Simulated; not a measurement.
# EuIr₂: which moments are parallel?

EuIr₂, cubic, space group Fd3̄m (No. 227). Collinear spins, LDA+U. Red arrows stand for moments up, blue ones for moments down; the arrows' direction in space is only a way to draw them. Other atoms are drawn small. Thin lines mark a cell that repeats in the calculation.

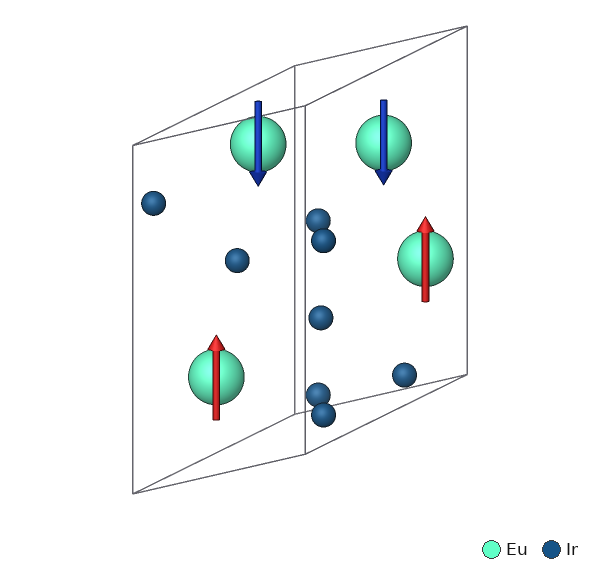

The Eu atoms carry 6.83 μB each, as the program attributes them to the atoms. Counted once each, as many moments point up as down, so the order is antiferromagnetic. Seen from any one Eu atom, of the 4 Eu at 3.31 Å, 3 are parallel and 1 antiparallel; of the 12 Eu at 5.40 Å, 6 are parallel and 6 antiparallel; of the 12 Eu at 6.33 Å, 3 are parallel and 9 antiparallel. Whether this order is the lowest in energy takes runs of other orders to tell.

The run (SCF, LDA+U, spin-polarised, EuIr2, 12 atoms, k-mesh 8×8×4, cutoff 420 eV) took 55 s on 4 threads of Arm Neoverse V2, shared host.
